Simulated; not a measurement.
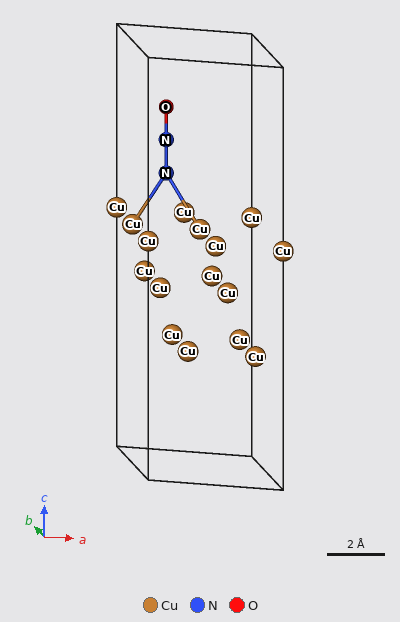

*The starting structure (ball-and-stick view of the cell of the calculation, with the vacuum cut short, seen slightly off an axis). An atom can appear more than once, as a periodic image.*

# Geometry relaxation, with input and output: Cu12N2O (part 1 of 5)

Cu12N2O (slab, 15 atoms in the cell), computed with DFT PBE+D3(BJ), scalar-relativistic, plane waves, PAW, no spin polarisation.

The structure derives from an entry of the Crystallography Open Database. The input holds or restrains some coordinates. Forces given for the steps count only the free coordinates. It belongs to a series of runs on one base structure; here: 1 N2O a cell, inverted, over a bridge Cu-Cu site.

What the program printed:
```
Engine: dft, x86_64-unknown-linux-gnu
Pseudopotentials: kind: paw
Pseudopotential: Cu, paw, valence charge 19, recommended cutoff 420 eV (normal), Cu.paw
Pseudopotential: N, paw, valence charge 5, recommended cutoff 420 eV (normal), N.paw
Pseudopotential: O, paw, valence charge 6, recommended cutoff 420 eV (normal), O.paw
Functional definition: PBE
  parameter kappa = 0.804
  parameter beta = 0.06672455060314922
  exchange = pbe_x(kappa = kappa, mu = beta*pi^2/3)
  correlation = pbe_c(beta = beta)
Crystal: 15 atoms, lattice volume = 539.982 Å³
Basis set: ecut = 420 eV, 10625 PW (Γ), exchange–correlation on 72×72×360 points (8 copies of the dense FFT grid, shifted against one another)
Bands: 147, of which v1, the nominal top of the filled ones, is band 122 counted from 1 (121 counted from 0)
Symmetry: 2 space group operations
Space group: Cm (ITA 8), of the structure as read, at distance tolerance 8.1e-5 Å
k-points: 7 of 16 (time reversal used)
Non-local potential: Cu, projectors of the file, l = 0: 3, l = 1: 2, l = 2: 3, l = 3: 1
Non-local potential: N, projectors of the file, l = 0: 2, l = 1: 2, l = 2: 1
Non-local potential: O, projectors of the file, l = 0: 2, l = 1: 2, l = 2: 1
PAW form: soft (Blöchl's): semilocal exchange-correlation on the pseudo side does not see the compensation charge
PAW one-centre angular grid: Cu, 590 points (default); XC on 64 Gauss nodes
PAW one-centre angular grid: N, 110 points (default); XC on 64 Gauss nodes
PAW one-centre angular grid: O, 110 points (default); XC on 64 Gauss nodes
Initial density: superposition of atomic densities (neutral atoms: chi_scale 0, normalization atom), corrected by the library's trained network
Initial wavefunctions: pseudopotential atomic-orbital guess
Functional: x = pbe(κ = 0.804, μ = 0.2195149727645171), c = pbe(β = 0.06672455060314922)
SCF iter   1: F=—  HF=-80835.500723 eV  |F-HF|=—  |Δ(HF+E_count)|=         —  Δρ=6.18e-3  dr2=1.39e0  ethr=1.77e-3  p=-0.026 e·Å  D=-8.66e-3 V/Å  ΔV_dip=0.21 eV  dr2_dipole=4.53e-1  V_vac-E_F(+/−)=4.85/4.64 eV  ⟨swp⟩=7.7  Hψ=4649  notcnv=0  defer=56
efield: sawtooth ramp at fractional position 0.9802 (placed from the atoms, in the widest stretch of the axis that holds none; the zero of the levels goes with the place), width 0.0400; the density the first Hamiltonian is built on has a dipole p = -0.026 e·Å; the dipole correction subtracts the counter field D = -8.66e-3 V/Å, which shifts the + side's vacuum level by +0.21 eV against the − side's; the planar-averaged density in the ramp window peaks in size at 6.0e-5 e/Å³
preconditioner: auto → LDOS  [metal: Δε(μ)=0.002 eV  Ē_g=8.620 eV  σ=0.100 eV  W_gap=0.01  n_scr=108 (ndim 8)  ℏωp=19.4 eV  f_vac=0.644  D(μ)=14.46/eV (n_scr^D=94)  β→1.0]
SCF iter   2: F=—  HF=-80835.448601 eV  |F-HF|=—  |Δ(HF+E_count)|=   5.21e-2  Δρ=9.88e-3  dr2=7.53e-1  ethr=5.71e-4  p=0.012 e·Å  D=4.15e-3 V/Å  ΔV_dip=-0.10 eV  dr2_dipole=1.01e-1  V_vac-E_F(+/−)=4.62/4.73 eV  ⟨swp⟩=2.4  Hψ=1778  notcnv=0  defer=117
SCF iter   3: F=—  HF=-80835.373957 eV  |F-HF|=—  |Δ(HF+E_count)|=   7.46e-2  Δρ=2.14e-3  dr2=2.22e-1  ethr=3.09e-4  p=0.017 e·Å  D=5.84e-3 V/Å  ΔV_dip=-0.14 eV  dr2_dipole=9.59e-2  V_vac-E_F(+/−)=4.57/4.71 eV  ⟨swp⟩=2.0  Hψ=1568  notcnv=0  defer=115
SCF iter   4: F=—  HF=-80835.370283 eV  |F-HF|=—  |Δ(HF+E_count)|=   3.67e-3  Δρ=3.84e-3  dr2=9.65e-2  ethr=9.11e-5  p=0.048 e·Å  D=1.61e-2 V/Å  ΔV_dip=-0.40 eV  dr2_dipole=1.97e-2  V_vac-E_F(+/−)=4.36/4.76 eV  ⟨swp⟩=1.7  Hψ=1361  notcnv=0  defer=115
SCF iter   5: F=—  HF=-80835.361119 eV  |F-HF|=—  |Δ(HF+E_count)|=   9.16e-3  Δρ=7.93e-4  dr2=1.38e-2  ethr=3.96e-5  p=0.059 e·Å  D=1.97e-2 V/Å  ΔV_dip=-0.48 eV  dr2_dipole=1.64e-3  V_vac-E_F(+/−)=4.30/4.78 eV  ⟨swp⟩=2.1  Hψ=1354  notcnv=0  defer=117
SCF iter   6: F=—  HF=-80835.361344 eV  |F-HF|=—  |Δ(HF+E_count)|=   2.24e-4  Δρ=1.04e-3  dr2=1.24e-2  ethr=5.66e-6  p=0.061 e·Å  D=2.04e-2 V/Å  ΔV_dip=-0.50 eV  dr2_dipole=1.87e-3  V_vac-E_F(+/−)=4.29/4.79 eV  ⟨swp⟩=2.0  Hψ=1410  notcnv=0  defer=117
SCF iter   7: F=—  HF=-80835.361013 eV  |F-HF|=—  |Δ(HF+E_count)|=   3.31e-4  Δρ=6.41e-4  dr2=5.25e-3  ethr=5.09e-6  p=0.064 e·Å  D=2.14e-2 V/Å  ΔV_dip=-0.53 eV  dr2_dipole=5.08e-4  V_vac-E_F(+/−)=4.28/4.81 eV  ⟨swp⟩=1.6  Hψ=926  notcnv=0  defer=117
SCF iter   8: F=—  HF=-80835.360753 eV  |F-HF|=—  |Δ(HF+E_count)|=   2.60e-4  Δρ=2.67e-4  dr2=1.11e-3  ethr=2.15e-6  p=0.066 e·Å  D=2.20e-2 V/Å  ΔV_dip=-0.54 eV  dr2_dipole=4.47e-6  V_vac-E_F(+/−)=4.28/4.82 eV  ⟨swp⟩=1.1  Hψ=967  notcnv=0  defer=117
SCF iter   9: F=—  HF=-80835.360930 eV  |F-HF|=—  |Δ(HF+E_count)|=   1.77e-4  Δρ=1.82e-4  dr2=2.54e-4  ethr=4.54e-7  p=0.064 e·Å  D=2.14e-2 V/Å  ΔV_dip=-0.52 eV  dr2_dipole=2.46e-5  V_vac-E_F(+/−)=4.29/4.82 eV  ⟨swp⟩=2.0  Hψ=1385  notcnv=0  defer=117
SCF iter  10: F=-80835.360959 eV  HF=-80835.360966 eV  |F-HF|=6.58e-6  |Δ(HF+E_count)|=   3.51e-5  Δρ=6.96e-5  dr2=3.30e-5  ethr=1.64e-8  p=0.063 e·Å  D=2.13e-2 V/Å  ΔV_dip=-0.52 eV  dr2_dipole=1.55e-6  V_vac-E_F(+/−)=4.30/4.82 eV  ⟨swp⟩=22.1  Hψ=11202  notcnv=0
SCF 1 converged in 10 iterations: F = -80835.360959 eV  dr2 = 3.30e-5
  greatest PAW one-centre occupation: 1.000 electrons in one spin orbital (limit 2), on the Cu atom at site 10 (counted from 0), in its partial waves of l = 0
relax step   1: F+E_penalty+E_count = -80835.36095894 eV  Δ(F+E_penalty+E_count) = +0.000e0 eV  max|allowed force component| = 6.036e0 eV/Å  Δτ_max = 0.0000 Å  (10 SCF iters, dr2 threshold 4.00e-5 eV, accepted)
Initial density: handed on by an earlier stage of this run
Initial wavefunctions: those handed on with the density
iter 1 solved again at ethr=5.83e-5 eV; its pass at ethr=3.10e-3 eV (dr2=1.42e-1 eV) is discarded
SCF iter   1: F=—  HF=-80835.674232 eV  |F-HF|=—  |Δ(HF+E_count)|=         —  Δρ=8.00e-3  dr2=1.41e-1  ethr=5.83e-5  p=0.063 e·Å  D=2.13e-2 V/Å  ΔV_dip=-0.52 eV  dr2_dipole=4.75e-3  V_vac-E_F(+/−)=4.29/4.81 eV  ⟨swp⟩=1.9  Hψ=3297  notcnv=0  defer=108
efield: sawtooth ramp at fractional position 0.9802 (handed on by an earlier solve), width 0.0400; the density the first Hamiltonian is built on has a dipole p = 0.063 e·Å; the dipole correction subtracts the counter field D = 2.13e-2 V/Å, which shifts the + side's vacuum level by -0.52 eV against the − side's; the planar-averaged density in the ramp window peaks in size at 2.2e-5 e/Å³
preconditioner: auto → LDOS  [metal: Δε(μ)=0.019 eV  Ē_g=8.599 eV  σ=0.100 eV  W_gap=0.10  n_scr=108 (ndim 8)  ℏωp=19.4 eV  f_vac=0.645  D(μ)=16.77/eV (n_scr^D=108)  β→1.0]
SCF iter   2: F=—  HF=-80835.648445 eV  |F-HF|=—  |Δ(HF+E_count)|=   2.58e-2  Δρ=2.83e-3  dr2=3.91e-2  ethr=5.76e-5  p=0.092 e·Å  D=3.08e-2 V/Å  ΔV_dip=-0.76 eV  dr2_dipole=9.86e-5  V_vac-E_F(+/−)=4.05/4.80 eV  ⟨swp⟩=3.0  Hψ=1552  notcnv=0  defer=108
SCF iter   3: F=—  HF=-80835.640871 eV  |F-HF|=—  |Δ(HF+E_count)|=   7.57e-3  Δρ=1.38e-3  dr2=1.35e-2  ethr=1.60e-5  p=0.073 e·Å  D=2.46e-2 V/Å  ΔV_dip=-0.60 eV  dr2_dipole=2.31e-3  V_vac-E_F(+/−)=4.20/4.80 eV  ⟨swp⟩=2.4  Hψ=1633  notcnv=0  defer=114
SCF iter   4: F=—  HF=-80835.639438 eV  |F-HF|=—  |Δ(HF+E_count)|=   1.43e-3  Δρ=5.11e-4  dr2=3.45e-3  ethr=5.52e-6  p=0.074 e·Å  D=2.48e-2 V/Å  ΔV_dip=-0.61 eV  dr2_dipole=9.62e-4  V_vac-E_F(+/−)=4.19/4.80 eV  ⟨swp⟩=2.0  Hψ=1062  notcnv=0  defer=116
SCF iter   5: F=—  HF=-80835.639442 eV  |F-HF|=—  |Δ(HF+E_count)|=   3.73e-6  Δρ=4.17e-4  dr2=1.57e-3  ethr=1.41e-6  p=0.076 e·Å  D=2.54e-2 V/Å  ΔV_dip=-0.62 eV  dr2_dipole=4.14e-4  V_vac-E_F(+/−)=4.18/4.80 eV  ⟨swp⟩=2.0  Hψ=1361  notcnv=0  defer=116
SCF iter   6: F=—  HF=-80835.639371 eV  |F-HF|=—  |Δ(HF+E_count)|=   7.08e-5  Δρ=3.04e-4  dr2=7.47e-4  ethr=6.42e-7  p=0.076 e·Å  D=2.55e-2 V/Å  ΔV_dip=-0.63 eV  dr2_dipole=1.88e-4  V_vac-E_F(+/−)=4.18/4.80 eV  ⟨swp⟩=2.0  Hψ=1372  notcnv=0  defer=116
SCF iter   7: F=—  HF=-80835.639343 eV  |F-HF|=—  |Δ(HF+E_count)|=   2.83e-5  Δρ=1.36e-4  dr2=1.34e-4  ethr=3.06e-7  p=0.077 e·Å  D=2.58e-2 V/Å  ΔV_dip=-0.63 eV  dr2_dipole=2.75e-5  V_vac-E_F(+/−)=4.17/4.80 eV  ⟨swp⟩=2.3  Hψ=1391  notcnv=0  defer=116
SCF iter   8: F=-80835.639321 eV  HF=-80835.639344 eV  |F-HF|=2.32e-5  |Δ(HF+E_count)|=   9.20e-7  Δρ=5.60e-5  dr2=4.11e-5  ethr=4.10e-8  p=0.078 e·Å  D=2.61e-2 V/Å  ΔV_dip=-0.64 eV  dr2_dipole=5.41e-6  V_vac-E_F(+/−)=4.16/4.80 eV  ⟨swp⟩=19.4  Hψ=10258  notcnv=0
SCF 2 converged in 8 iterations: F = -80835.639321 eV  dr2 = 4.11e-5
[... from here on the iterations of each SCF are left out, up to the last one ...]
relax step   2: F+E_penalty+E_count = -80835.63932064 eV  Δ(F+E_penalty+E_count) = -2.784e-1 eV  max|allowed force component| = 2.207e0 eV/Å  Δτ_max = 0.0674 Å  (8 SCF iters, dr2 threshold 1.00e-4 eV, accepted)
[... from here on the SCF iterations and repeated set-up lines of each step are left out, up to the last step ...]
SCF 3 converged in 7 iterations: F = -80835.680101 eV  dr2 = 8.21e-5
relax step   3: F+E_penalty+E_count = -80835.68010080 eV  Δ(F+E_penalty+E_count) = -4.078e-2 eV  max|allowed force component| = 8.021e-1 eV/Å  Δτ_max = 0.0440 Å  (7 SCF iters, dr2 threshold 1.00e-4 eV, accepted)
SCF 4 converged in 8 iterations: F = -80835.721728 eV  dr2 = 2.99e-5
relax step   4: F+E_penalty+E_count = -80835.72172779 eV  Δ(F+E_penalty+E_count) = -4.163e-2 eV  max|allowed force component| = 3.135e-1 eV/Å  Δτ_max = 0.1460 Å  (8 SCF iters, dr2 threshold 8.50e-5 eV, accepted)
SCF 5 converged in 11 iterations: F = -80835.769438 eV  dr2 = 5.41e-6
relax step   5: F+E_penalty+E_count = -80835.76943784 eV  Δ(F+E_penalty+E_count) = -4.771e-2 eV  max|allowed force component| = 3.826e-1 eV/Å  Δτ_max = 0.1952 Å  (11 SCF iters, dr2 threshold 1.30e-5 eV, accepted)
SCF 6 converged in 11 iterations: F = -80835.813775 eV  dr2 = 1.51e-5
relax step   6: F+E_penalty+E_count = -80835.81377513 eV  Δ(F+E_penalty+E_count) = -4.434e-2 eV  max|allowed force component| = 1.175e-1 eV/Å  Δτ_max = 0.1951 Å  (11 SCF iters, dr2 threshold 2.24e-5 eV, accepted)
SCF 7 converged in 15 iterations: F = -80835.843496 eV  dr2 = 4.46e-8
relax step   7: F+E_penalty+E_count = -80835.84349560 eV  Δ(F+E_penalty+E_count) = -2.972e-2 eV  max|allowed force component| = 1.336e-1 eV/Å  Δτ_max = 0.2000 Å  (15 SCF iters, accepted)
SCF 8 converged in 12 iterations: F = -80835.861232 eV  dr2 = 8.29e-7
relax step   8: F+E_penalty+E_count = -80835.86123238 eV  Δ(F+E_penalty+E_count) = -1.774e-2 eV  max|allowed force component| = 7.653e-2 eV/Å  Δτ_max = 0.2000 Å  (12 SCF iters, dr2 threshold 1.68e-6 eV, accepted)
SCF 9 converged in 13 iterations: F = -80835.869647 eV  dr2 = 1.20e-6
relax step   9: F+E_penalty+E_count = -80835.86964681 eV  Δ(F+E_penalty+E_count) = -8.414e-3 eV  max|allowed force component| = 9.195e-2 eV/Å  Δτ_max = 0.1951 Å  (13 SCF iters, dr2 threshold 1.92e-6 eV, accepted)
SCF 10 converged in 11 iterations: F = -80835.874854 eV  dr2 = 6.00e-7
relax step  10: F+E_penalty+E_count = -80835.87485355 eV  Δ(F+E_penalty+E_count) = -5.207e-3 eV  max|allowed force component| = 2.542e-1 eV/Å  Δτ_max = 0.1471 Å  (11 SCF iters, dr2 threshold 2.77e-6 eV, accepted)
SCF 11 converged in 6 iterations: F = -80835.877311 eV  dr2 = 8.73e-6
relax step  11: F+E_penalty+E_count = -80835.87731143 eV  Δ(F+E_penalty+E_count) = -2.458e-3 eV  max|allowed force component| = 4.687e-1 eV/Å  Δτ_max = 0.0730 Å  (6 SCF iters, dr2 threshold 6.46e-5 eV, accepted)
SCF 12 converged in 6 iterations: F = -80835.879525 eV  dr2 = 8.67e-6
relax step  12: F+E_penalty+E_count = -80835.87952542 eV  Δ(F+E_penalty+E_count) = -2.214e-3 eV  max|allowed force component| = 6.291e-1 eV/Å  Δτ_max = 0.0584 Å  (6 SCF iters, dr2 threshold 1.00e-4 eV, accepted)
SCF 13 converged in 7 iterations: F = -80835.894946 eV  dr2 = 2.15e-5
relax step  13: F+E_penalty+E_count = -80835.89494560 eV  Δ(F+E_penalty+E_count) = -1.542e-2 eV  max|allowed force component| = 3.048e-1 eV/Å  Δτ_max = 0.1872 Å  (7 SCF iters, dr2 threshold 1.00e-4 eV, accepted)
SCF 14 converged in 7 iterations: F = -80835.912175 eV  dr2 = 7.79e-6
relax step  14: F+E_penalty+E_count = -80835.91217530 eV  Δ(F+E_penalty+E_count) = -1.723e-2 eV  max|allowed force component| = 1.380e-1 eV/Å  Δτ_max = 0.2000 Å  (7 SCF iters, dr2 threshold 2.18e-5 eV, accepted)
SCF 15 converged in 7 iterations: F = -80835.917296 eV  dr2 = 1.87e-6
relax step  15: F+E_penalty+E_count = -80835.91729577 eV  Δ(F+E_penalty+E_count) = -5.120e-3 eV  max|allowed force component| = 9.485e-2 eV/Å  Δτ_max = 0.0700 Å  (7 SCF iters, dr2 threshold 3.91e-6 eV, accepted)
SCF 16 converged in 9 iterations: F = -80835.904014 eV  dr2 = 8.31e-7
relax step  16: F+E_penalty+E_count = -80835.90401352 eV  Δ(F+E_penalty+E_count) = +1.328e-2 eV  max|allowed force component| = 1.425e0 eV/Å  Δτ_max = 0.1955 Å  (9 SCF iters, dr2 threshold 1.84e-6 eV, rejected (line search))
SCF 17 converged in 10 iterations: F = -80835.925069 eV  dr2 = 7.13e-8
relax step  17: F+E_penalty+E_count = -80835.92506920 eV  Δ(F+E_penalty+E_count) = -7.773e-3 eV  max|allowed force component| = 1.135e-1 eV/Å  Δτ_max = 0.0977 Å  (10 SCF iters, accepted)
SCF 18 converged in 9 iterations: F = -80835.931684 eV  dr2 = 6.15e-7
relax step  18: F+E_penalty+E_count = -80835.93168376 eV  Δ(F+E_penalty+E_count) = -6.615e-3 eV  max|allowed force component| = 3.073e-1 eV/Å  Δτ_max = 0.0975 Å  (9 SCF iters, dr2 threshold 6.08e-6 eV, accepted)
SCF 19 converged in 7 iterations: F = -80835.939657 eV  dr2 = 5.50e-6
relax step  19: F+E_penalty+E_count = -80835.93965688 eV  Δ(F+E_penalty+E_count) = -7.973e-3 eV  max|allowed force component| = 5.010e-1 eV/Å  Δτ_max = 0.1452 Å  (7 SCF iters, dr2 threshold 9.45e-5 eV, accepted)
SCF 20 converged in 7 iterations: F = -80835.949963 eV  dr2 = 7.90e-6
relax step  20: F+E_penalty+E_count = -80835.94996280 eV  Δ(F+E_penalty+E_count) = -1.031e-2 eV  max|allowed force component| = 5.066e-1 eV/Å  Δτ_max = 0.1903 Å  (7 SCF iters, dr2 threshold 1.00e-4 eV, accepted)
SCF 21 converged in 7 iterations: F = -80835.958818 eV  dr2 = 9.86e-7
relax step  21: F+E_penalty+E_count = -80835.95881813 eV  Δ(F+E_penalty+E_count) = -8.855e-3 eV  max|allowed force component| = 1.662e-1 eV/Å  Δτ_max = 0.0967 Å  (7 SCF iters, dr2 threshold 1.00e-4 eV, accepted)
SCF 22 converged in 10 iterations: F = -80835.969225 eV  dr2 = 8.72e-7
relax step  22: F+E_penalty+E_count = -80835.96922514 eV  Δ(F+E_penalty+E_count) = -1.041e-2 eV  max|allowed force component| = 9.241e-2 eV/Å  Δτ_max = 0.1951 Å  (10 SCF iters, dr2 threshold 2.97e-6 eV, accepted)
SCF 23 converged in 14 iterations: F = -80835.976838 eV  dr2 = 1.08e-8
relax step  23: F+E_penalty+E_count = -80835.97683769 eV  Δ(F+E_penalty+E_count) = -7.613e-3 eV  max|allowed force component| = 3.850e-1 eV/Å  Δτ_max = 0.1941 Å  (14 SCF iters, accepted)
SCF 24 converged in 7 iterations: F = -80835.984223 eV  dr2 = 6.15e-6
relax step  24: F+E_penalty+E_count = -80835.98422302 eV  Δ(F+E_penalty+E_count) = -7.385e-3 eV  max|allowed force component| = 4.423e-1 eV/Å  Δτ_max = 0.1931 Å  (7 SCF iters, dr2 threshold 4.58e-5 eV, accepted)
SCF 25 converged in 7 iterations: F = -80835.990613 eV  dr2 = 1.80e-5
relax step  25: F+E_penalty+E_count = -80835.99061340 eV  Δ(F+E_penalty+E_count) = -6.390e-3 eV  max|allowed force component| = 4.228e-1 eV/Å  Δτ_max = 0.1949 Å  (7 SCF iters, dr2 threshold 1.00e-4 eV, accepted)
SCF 26 converged in 7 iterations: F = -80835.995011 eV  dr2 = 1.99e-5
relax step  26: F+E_penalty+E_count = -80835.99501116 eV  Δ(F+E_penalty+E_count) = -4.398e-3 eV  max|allowed force component| = 8.877e-2 eV/Å  Δτ_max = 0.1240 Å  (7 SCF iters, dr2 threshold 1.00e-4 eV, accepted)
SCF 27 converged in 15 iterations: F = -80835.996875 eV  dr2 = 1.54e-8
relax step  27: F+E_penalty+E_count = -80835.99687503 eV  Δ(F+E_penalty+E_count) = -1.864e-3 eV  max|allowed force component| = 2.342e-1 eV/Å  Δτ_max = 0.1958 Å  (15 SCF iters, accepted)
SCF 28 converged in 9 iterations: F = -80835.997674 eV  dr2 = 6.16e-7
relax step  28: F+E_penalty+E_count = -80835.99767356 eV  Δ(F+E_penalty+E_count) = -7.985e-4 eV  max|allowed force component| = 3.417e-1 eV/Å  Δτ_max = 0.0927 Å  (9 SCF iters, dr2 threshold 3.43e-6 eV, accepted)
SCF 29 converged in 5 iterations: F = -80835.998919 eV  dr2 = 4.93e-6
relax step  29: F+E_penalty+E_count = -80835.99891930 eV  Δ(F+E_penalty+E_count) = -1.246e-3 eV  max|allowed force component| = 8.070e-2 eV/Å  Δτ_max = 0.0142 Å  (5 SCF iters, dr2 threshold 1.00e-4 eV, accepted)
SCF 30 converged in 10 iterations: F = -80835.999342 eV  dr2 = 5.87e-8
relax step  30: F+E_penalty+E_count = -80835.99934212 eV  Δ(F+E_penalty+E_count) = -4.228e-4 eV  max|allowed force component| = 1.011e-2 eV/Å  Δτ_max = 0.0306 Å  (10 SCF iters, accepted)
SCF 31 converged in 10 iterations: F = -80835.999727 eV  dr2 = 8.50e-8
relax step  31: F+E_penalty+E_count = -80835.99972681 eV  Δ(F+E_penalty+E_count) = -3.847e-4 eV  max|allowed force component| = 3.384e-2 eV/Å  Δτ_max = 0.0538 Å  (10 SCF iters, accepted)
SCF 32 converged in 13 iterations: F = -80836.001399 eV  dr2 = 3.65e-8
relax step  32: F+E_penalty+E_count = -80836.00139912 eV  Δ(F+E_penalty+E_count) = -1.672e-3 eV  max|allowed force component| = 6.478e-2 eV/Å  Δτ_max = 0.1948 Å  (13 SCF iters, accepted)
SCF 33 converged in 9 iterations: F = -80836.003302 eV  dr2 = 2.21e-6
relax step  33: F+E_penalty+E_count = -80836.00330217 eV  Δ(F+E_penalty+E_count) = -1.903e-3 eV  max|allowed force component| = 8.291e-2 eV/Å  Δτ_max = 0.1999 Å  (9 SCF iters, dr2 threshold 4.20e-6 eV, accepted)
SCF 34 converged in 9 iterations: F = -80836.005328 eV  dr2 = 4.22e-6
```

The PBE+D3(BJ) relaxation behind this (15 atoms in its input) needed 11 min of wall time on 4 threads of Intel Xeon Platinum 8259CL (Skylake/Cascade Lake), with a peak memory of 2 GiB. Launch command: `dft run input.yaml --threads 4 --pin off --max-ram 10240MiB --backend cpu --events-out ev --progress --plain --runs-dir out`. The host was shared, and the program was a development build.
